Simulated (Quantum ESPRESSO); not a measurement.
# Vibrational modes of K₂Se

K₂Se, cubic, space group Fm3̄m (No. 225), a = 7.451 Å. The arrows show how the atoms move in one of the vibrations at the zone centre; half a period later all arrows turn round. Modes computed with LDA in Quantum ESPRESSO, at the computed lattice constants.

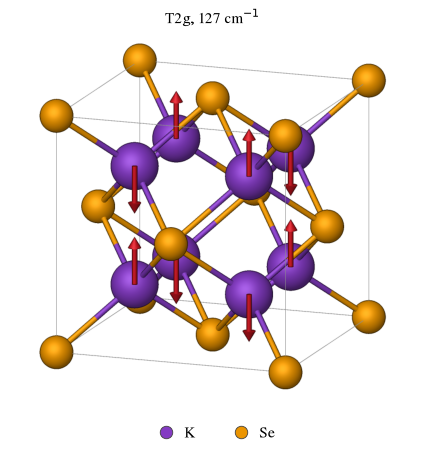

The T2g mode at 127 cm⁻¹ is threefold, so the motion can also point elsewhere; in it the Se atom stays at rest and the K atoms move. It is seen in Raman scattering.

Wall times in the study that this comes from, which may hold more runs than are used here (LDA, K2Se, 3 atoms, k-mesh 6×6×6, cutoff 78 Ry), on shared hosts:

| program | run | hardware | wall time |
| --- | --- | --- | --- |
| Quantum ESPRESSO's pw.x | SCF | 8 MPI ranks of Arm Neoverse V1 | 11 s |
| Quantum ESPRESSO's ph.x | phonons by linear response | 8 MPI ranks of Arm Neoverse V1 | 14 min |
| Quantum ESPRESSO's dynmat.x | zone-centre modes, IR and Raman | 1 thread of Arm Neoverse V1 | 0.46 s |

Each time is that of one step. Some steps read the files of earlier runs, which need not all be listed here.

[This study's Quantum ESPRESSO runs used a patched development version (8.0dev).]
